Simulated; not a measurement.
Hg2C2N2O: field-gradient calculation (part 1 of 2)

The run: field-gradient calculation of Hg2C2N2O (Pnma, 28 atoms in the cell). Method and program: DFT, PBE, plane waves, PAW, no spin polarisation.

Figures and captions count atoms from 1; the log counts them from 0 in places.

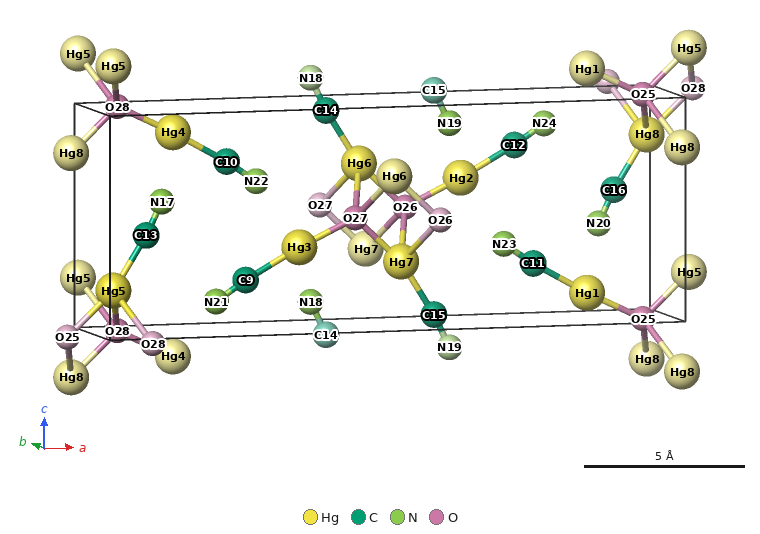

Fig. 1: The structure (ball-and-stick view of the cell of the calculation, seen slightly off an axis; neighbours outside the cell are drawn fainter; atoms are numbered from 1 in the order of the input). Near neighbours in the crystal (not all of them lie inside the picture): Hg has 1 C at 2.01 Å and 1 O at 2.02 Å; Hg has 1 C at 2.02 Å and 3 O at 2.07 to 2.55 Å; C has 1 Hg at 2.01 to 2.02 Å and 1 N at 1.16 to 1.17 Å; N has 1 C at 1.16 to 1.17 Å; O has 4 Hg at 2.02 to 2.55 Å.

### Input file
```yaml
crystal:
  lattice:
    - [18.83, 0.0, 0.0]
    - [0.0, 3.88, 0.0]
    - [0.0, 0.0, 7.07]
  atoms:
    - { symbol: Hg, position: [0.8444437695, 0.25, 0.1278555283] }
    - { symbol: Hg, position: [0.6555562305, 0.75, 0.6278555283] }
    - { symbol: Hg, position: [0.3444437695, 0.25, 0.3721444717] }
    - { symbol: Hg, position: [0.1555562305, 0.75, 0.8721444717] }
    - { symbol: Hg, position: [0.0212864805, 0.25, 0.2061128842] }
    - { symbol: Hg, position: [0.4787135195, 0.75, 0.7061128842] }
    - { symbol: Hg, position: [0.5212864805, 0.25, 0.2938871158] }
    - { symbol: Hg, position: [0.9787135195, 0.75, 0.7938871158] }
    - { symbol: C, position: [0.2510812751, 0.25, 0.2338639499] }
    - { symbol: C, position: [0.2489187249, 0.75, 0.7338639499] }
    - { symbol: C, position: [0.7510812751, 0.25, 0.2661360501] }
    - { symbol: C, position: [0.7489187249, 0.75, 0.7661360501] }
    - { symbol: C, position: [0.0783706258, 0.25, 0.4472482523] }
    - { symbol: C, position: [0.4216293742, 0.75, 0.9472482523] }
    - { symbol: C, position: [0.5783706258, 0.25, 0.0527517477] }
    - { symbol: C, position: [0.9216293742, 0.75, 0.5527517477] }
    - { symbol: "N", position: [0.1051558203, 0.25, 0.5957895394] }
    - { symbol: "N", position: [0.3948441797, 0.75, 0.0957895394] }
    - { symbol: "N", position: [0.6051558203, 0.25, 0.9042104606] }
    - { symbol: "N", position: [0.8948441797, 0.75, 0.4042104606] }
    - { symbol: "N", position: [0.1997626706, 0.25, 0.1420768794] }
    - { symbol: "N", position: [0.3002373294, 0.75, 0.6420768794] }
    - { symbol: "N", position: [0.6997626706, 0.25, 0.3579231206] }
    - { symbol: "N", position: [0.8002373294, 0.75, 0.8579231206] }
    - { symbol: O, position: [0.9413402999, 0.25, 1.0047507958] }
    - { symbol: O, position: [0.5586597001, 0.75, 0.5047507958] }
    - { symbol: O, position: [0.4413402999, 0.25, 0.4952492042] }
    - { symbol: O, position: [0.0586597001, 0.75, -0.0047507958] }
kpoints:
  mp_grid: { grid: [1, 3, 2] }
scf:
  occupations: { method: fermi_dirac, width: 0.05 }
hamiltonian:
  xc: pbe
  pseudopotentials: { kind: paw }
output:
  forces: true
  stress: true
  populations: true
  efg:
    quadrupole_moments_barn: { Hg: 0.387, "N": 0.02044, O: -0.02558 }
    contact_densities: true
```

Machine: 2 threads of Arm Neoverse V2, 24 GiB of memory available, shared host.

Command:
```bash
dft run input.yaml --threads 2 --pin off --max-ram 5120MiB --backend cpu --events-out ev --progress --plain --runs-dir out
```

### What the program printed
```
Hg: output.efg is read without spin–orbit coupling, which moves field gradients at and beside such atoms by some per cent and up to a factor of two; PAW files take it under magnetization.noncollinear and magnetization.spin_orbit
Engine: dft, aarch64-unknown-linux-gnu
Pseudopotentials: kind: paw
Pseudopotential: Hg, paw, valence charge 20, recommended cutoff 420 eV (normal), Hg.paw
Pseudopotential: C, paw, valence charge 4, recommended cutoff 420 eV (normal), C.paw
Pseudopotential: N, paw, valence charge 5, recommended cutoff 420 eV (normal), N.paw
Pseudopotential: O, paw, valence charge 6, recommended cutoff 420 eV (normal), O.paw
Functional definition: PBE
  parameter kappa = 0.804
  parameter beta = 0.06672455060314922
  exchange = pbe_x(kappa = kappa, mu = beta*pi^2/3)
  correlation = pbe_c(beta = beta)
Crystal: 28 atoms, lattice volume = 516.537 Å³
Basis set: ecut = 420 eV, 10141 PW (Γ), exchange–correlation on 256×54×96 points (8 copies of the dense FFT grid, shifted against one another)
Bands: 156, of which v1, the nominal top of the filled ones, is band 128 counted from 1 (127 counted from 0)
Symmetry: 8 space group operations
Space group: Pnma (ITA 62), of the structure as read, at distance tolerance 8.0e-5 Å
k-points: 4 of 6
Non-local potential: Hg, projectors of the file, l = 0: 3, l = 1: 2, l = 2: 2, l = 3: 1
Non-local potential: C, projectors of the file, l = 0: 2, l = 1: 2, l = 2: 1
Non-local potential: N, projectors of the file, l = 0: 2, l = 1: 2, l = 2: 1
Non-local potential: O, projectors of the file, l = 0: 2, l = 1: 2, l = 2: 1
PAW form: soft (Blöchl's): semilocal exchange-correlation on the pseudo side does not see the compensation charge
PAW one-centre angular grid: Hg, 590 points (default); XC on 64 Gauss nodes
PAW one-centre angular grid: C, 110 points (default); XC on 64 Gauss nodes
PAW one-centre angular grid: N, 110 points (default); XC on 64 Gauss nodes
PAW one-centre angular grid: O, 110 points (default); XC on 64 Gauss nodes
Initial density: superposition of atomic densities (neutral atoms: chi_scale 0, normalization atom), corrected by the library's trained network
Initial wavefunctions: pseudopotential atomic-orbital guess
Functional: x = pbe(κ = 0.804, μ = 0.2195149727645171), c = pbe(β = 0.06672455060314922)
SCF iter   1: F=—  HF=-117838.379287 eV  |F-HF|=—  |Δ(HF+E_count)|=         —  Δρ=4.77e-3  dr2=1.18e-1  ethr=1.77e-3  ⟨swp⟩=6.0  Hψ=2445  notcnv=0  defer=8
preconditioner: auto → Resta (q_TF=auto, 2.427 Å⁻¹)  ε∞=5.1  [insulator: Δε(μ)=3.303 eV  Ē_g=11.180 eV  σ=0.050 eV  W_gap=1.00  n_scr=120 (ndim 8)  ℏωp=22.6 eV  f_vac=0.182  D(μ)=0.00/eV (n_scr^D=0)  ε∞_Penn≈5.1]
SCF iter   2: F=—  HF=-117838.384555 eV  |F-HF|=—  |Δ(HF+E_count)|=   5.27e-3  Δρ=2.19e-3  dr2=3.33e-2  ethr=4.63e-5  ⟨swp⟩=2.0  Hψ=1117  notcnv=0  defer=65
SCF iter   3: F=—  HF=-117838.385192 eV  |F-HF|=—  |Δ(HF+E_count)|=   6.37e-4  Δρ=1.36e-3  dr2=1.16e-2  ethr=1.30e-5  ⟨swp⟩=2.5  Hψ=876  notcnv=0  defer=65
SCF iter   4: F=—  HF=-117838.383022 eV  |F-HF|=—  |Δ(HF+E_count)|=   2.17e-3  Δρ=3.87e-4  dr2=1.71e-3  ethr=4.53e-6  ⟨swp⟩=2.0  Hψ=908  notcnv=0  defer=65
SCF iter   5: F=—  HF=-117838.382865 eV  |F-HF|=—  |Δ(HF+E_count)|=   1.57e-4  Δρ=2.34e-4  dr2=3.93e-4  ethr=6.68e-7  ⟨swp⟩=2.0  Hψ=733  notcnv=0  defer=65
SCF iter   6: F=—  HF=-117838.382907 eV  |F-HF|=—  |Δ(HF+E_count)|=   4.19e-5  Δρ=1.47e-4  dr2=1.35e-4  ethr=1.53e-7  ⟨swp⟩=2.0  Hψ=919  notcnv=0  defer=65
SCF iter   7: F=—  HF=-117838.382914 eV  |F-HF|=—  |Δ(HF+E_count)|=   7.35e-6  Δρ=3.53e-5  dr2=7.68e-6  ethr=5.27e-8  ⟨swp⟩=2.0  Hψ=871  notcnv=0  defer=65
SCF iter   8: F=—  HF=-117838.382329 eV  |F-HF|=—  |Δ(HF+E_count)|=   5.85e-4  Δρ=1.05e-5  dr2=7.69e-7  ethr=3.00e-9  ⟨swp⟩=2.0  Hψ=990  notcnv=0  defer=89
SCF iter   9: F=—  HF=-117838.382329 eV  |F-HF|=—  |Δ(HF+E_count)|=   6.98e-7  Δρ=1.09e-5  dr2=7.55e-7  ethr=3.00e-10  ⟨swp⟩=2.0  Hψ=907  notcnv=0  defer=89
SCF iter  10: F=-117838.382329 eV  HF=-117838.382329 eV  |F-HF|=2.34e-8  |Δ(HF+E_count)|=   8.72e-8  Δρ=2.52e-6  dr2=4.31e-8  ethr=3.91e-11  ⟨swp⟩=9.5  Hψ=3146  notcnv=0
SCF 1 converged in 10 iterations: F = -117838.382329 eV  dr2 = 4.31e-8
  greatest PAW one-centre occupation: 1.000 electrons in one spin orbital (limit 2), on the Hg atom at site 3 (counted from 0), in its partial waves of l = 0
```

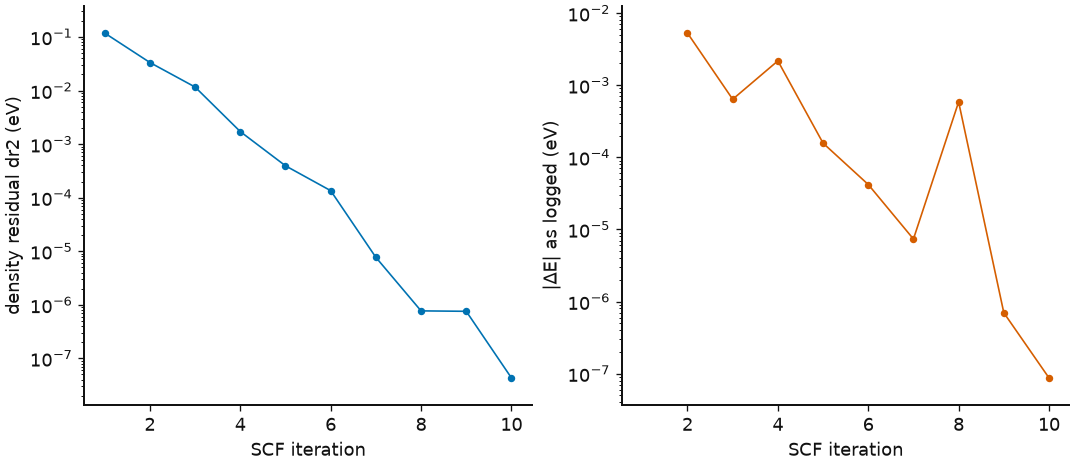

Fig. 2: Convergence of the self-consistent field: density residual dr2 and size of the energy change against the SCF iteration. The residual falls at every step.

```
SCF converged after 10 iterations
Free energy (F): -117838.382329 eV
Harris-Foulkes:  -117838.382329 eV  (|F-HF|=2.34e-8)
Internal energy: -117838.382329 eV  (E = F + TS)
E sigma→0 (E₀):  -117838.382329 eV
Fermi energy:    5.866960 eV
--- Per-component energies (eV) ---
  E_band       = -4770.355274
  E_kinetic    = 7223.466624
  E_local      = -37504.540943  (includes V_loc(G=0)·N_el)
  E_nonlocal   = 1379.983510
  E_hartree    = 15756.517387
  E_xc         = -2891.198426
  E_vxc        = -3516.171488  (∫ρ·V_xc dr)
  E_paw        = -81992.449185  (= ΣΔE_a)
  E_vpaw       = -3866.154193  (= ΣTr[D̂ρ^β])
  E_aug_tail   = 0.018165  (compensation charges beyond the density's cutoff)
  E_ewald      = -19810.179461
  E_smearing   = -0.000000  (= −TS)
  E_closure    = 0.000000  (closes the sum)
  Σ components = -117838.382329   (vs F -117838.382329, Δ=0.00e0)
--- Forces (eV/Å), atoms counted from 1 ---
  atom   1  Hg     0.00420731    -0.00000000    -0.00881218
  atom   2  Hg    -0.00420731    -0.00000000    -0.00881218
  atom   3  Hg     0.00420731     0.00000000     0.00881218
  atom   4  Hg    -0.00420731     0.00000000     0.00881218
  atom   5  Hg    -0.00568143    -0.00000000    -0.01083306
  atom   6  Hg     0.00568143    -0.00000000    -0.01083306
  atom   7  Hg    -0.00568143     0.00000000     0.01083306
  atom   8  Hg     0.00568143     0.00000000     0.01083306
  atom   9  C     -0.00390266    -0.00000000    -0.00923633
  atom  10  C      0.00390266    -0.00000000    -0.00923633
  atom  11  C     -0.00390266     0.00000000     0.00923633
  atom  12  C      0.00390266     0.00000000     0.00923633
  atom  13  C     -0.00642319     0.00000000     0.00111216
  atom  14  C      0.00642319     0.00000000     0.00111216
  atom  15  C     -0.00642319    -0.00000000    -0.00111216
  atom  16  C      0.00642319    -0.00000000    -0.00111216
  atom  17  N      0.00275050     0.00000000     0.00073380
  atom  18  N     -0.00275050     0.00000000     0.00073380
  atom  19  N      0.00275050    -0.00000000    -0.00073380
  atom  20  N     -0.00275050    -0.00000000    -0.00073380
  atom  21  N      0.00320706     0.00000000     0.00707851
  atom  22  N     -0.00320706     0.00000000     0.00707851
  atom  23  N      0.00320706    -0.00000000    -0.00707851
  atom  24  N     -0.00320706    -0.00000000    -0.00707851
  atom  25  O      0.00197513     0.00000000     0.01999325
  atom  26  O     -0.00197513     0.00000000     0.01999325
  atom  27  O      0.00197513    -0.00000000    -0.01999325
  atom  28  O     -0.00197513    -0.00000000    -0.01999325
  max |Σ_I F_I| component: 4.34e-19 eV/Å
--- Stress (GPa, compression-positive) ---
        2.122098       0.000000       0.000000
        0.000000       2.214444       0.000000
        0.000000       0.000000       2.071401
  P = ⅓ Tr σ = 2.1360 GPa (21.360 kbar)
--- PAW observables at the nuclei: V_zz in 10²¹ V/m², potentials from the cell's mean, atoms counted from 1 ---
  atom   1  Hg V_zz =   -69.708909   η = 0.0070   by run symmetry: allowed   C_q = -652.3094 MHz
            electrostatic potential = -16784.797577 V   contact ρ = 14129321.980129 e/Å³
  atom   2  Hg V_zz =   -69.708909   η = 0.0070   by run symmetry: allowed   C_q = -652.3094 MHz
            electrostatic potential = -16784.797577 V   contact ρ = 14129321.980129 e/Å³
  atom   3  Hg V_zz =   -69.708909   η = 0.0070   by run symmetry: allowed   C_q = -652.3094 MHz
            electrostatic potential = -16784.797577 V   contact ρ = 14129321.980129 e/Å³
  atom   4  Hg V_zz =   -69.708909   η = 0.0070   by run symmetry: allowed   C_q = -652.3094 MHz
            electrostatic potential = -16784.797577 V   contact ρ = 14129321.980129 e/Å³
  atom   5  Hg V_zz =   -59.757060   η = 0.0698   by run symmetry: allowed   C_q = -559.1838 MHz
            electrostatic potential = -16784.918617 V   contact ρ = 14129243.425456 e/Å³
  atom   6  Hg V_zz =   -59.757060   η = 0.0698   by run symmetry: allowed   C_q = -559.1838 MHz
            electrostatic potential = -16784.918617 V   contact ρ = 14129243.425456 e/Å³
  atom   7  Hg V_zz =   -59.757060   η = 0.0698   by run symmetry: allowed   C_q = -559.1838 MHz
            electrostatic potential = -16784.918617 V   contact ρ = 14129243.425456 e/Å³
  atom   8  Hg V_zz =   -59.757060   η = 0.0698   by run symmetry: allowed   C_q = -559.1838 MHz
            electrostatic potential = -16784.918617 V   contact ρ = 14129243.425456 e/Å³
  atom   9  C  V_zz =    -4.163563   η = 0.0316   by run symmetry: allowed
            electrostatic potential = -413.171820 V   contact ρ = 870.478035 e/Å³
  atom  10  C  V_zz =    -4.163563   η = 0.0316   by run symmetry: allowed
            electrostatic potential = -413.171820 V   contact ρ = 870.478035 e/Å³
  atom  11  C  V_zz =    -4.163563   η = 0.0316   by run symmetry: allowed
            electrostatic potential = -413.171820 V   contact ρ = 870.478035 e/Å³
  atom  12  C  V_zz =    -4.163563   η = 0.0316   by run symmetry: allowed
            electrostatic potential = -413.171820 V   contact ρ = 870.478035 e/Å³
  atom  13  C  V_zz =    -4.204822   η = 0.0081   by run symmetry: allowed
            electrostatic potential = -413.084182 V   contact ρ = 870.513451 e/Å³
  atom  14  C  V_zz =    -4.204822   η = 0.0081   by run symmetry: allowed
            electrostatic potential = -413.084182 V   contact ρ = 870.513451 e/Å³
  atom  15  C  V_zz =    -4.204822   η = 0.0081   by run symmetry: allowed
            electrostatic potential = -413.084182 V   contact ρ = 870.513451 e/Å³
  atom  16  C  V_zz =    -4.204822   η = 0.0081   by run symmetry: allowed
            electrostatic potential = -413.084182 V   contact ρ = 870.513451 e/Å³
  atom  17  N  V_zz =    -7.665098   η = 0.0500   by run symmetry: allowed   C_q = -3.7884 MHz
            electrostatic potential = -512.843392 V   contact ρ = 1418.571215 e/Å³
  atom  18  N  V_zz =    -7.665098   η = 0.0500   by run symmetry: allowed   C_q = -3.7884 MHz
            electrostatic potential = -512.843392 V   contact ρ = 1418.571215 e/Å³
  atom  19  N  V_zz =    -7.665098   η = 0.0500   by run symmetry: allowed   C_q = -3.7884 MHz
            electrostatic potential = -512.843392 V   contact ρ = 1418.571215 e/Å³
  atom  20  N  V_zz =    -7.665098   η = 0.0500   by run symmetry: allowed   C_q = -3.7884 MHz
            electrostatic potential = -512.843392 V   contact ρ = 1418.571215 e/Å³
  atom  21  N  V_zz =    -7.578423   η = 0.0342   by run symmetry: allowed   C_q = -3.7455 MHz
            electrostatic potential = -512.887045 V   contact ρ = 1418.499110 e/Å³
  atom  22  N  V_zz =    -7.578423   η = 0.0342   by run symmetry: allowed   C_q = -3.7455 MHz
            electrostatic potential = -512.887045 V   contact ρ = 1418.499110 e/Å³
  atom  23  N  V_zz =    -7.578423   η = 0.0342   by run symmetry: allowed   C_q = -3.7455 MHz
            electrostatic potential = -512.887045 V   contact ρ = 1418.499110 e/Å³
  atom  24  N  V_zz =    -7.578423   η = 0.0342   by run symmetry: allowed   C_q = -3.7455 MHz
            electrostatic potential = -512.887045 V   contact ρ = 1418.499110 e/Å³
  atom  25  O  V_zz =    -9.390882   η = 0.5997   by run symmetry: allowed   C_q = +5.8085 MHz
            electrostatic potential = -620.723561 V   contact ρ = 2159.528340 e/Å³
  atom  26  O  V_zz =    -9.390882   η = 0.5997   by run symmetry: allowed   C_q = +5.8085 MHz
```

Timing: the run behind this (28 atoms in its input) took 22 s (wall time) on 2 threads of Arm Neoverse V2. The machine was shared with other jobs. The program was a development build.
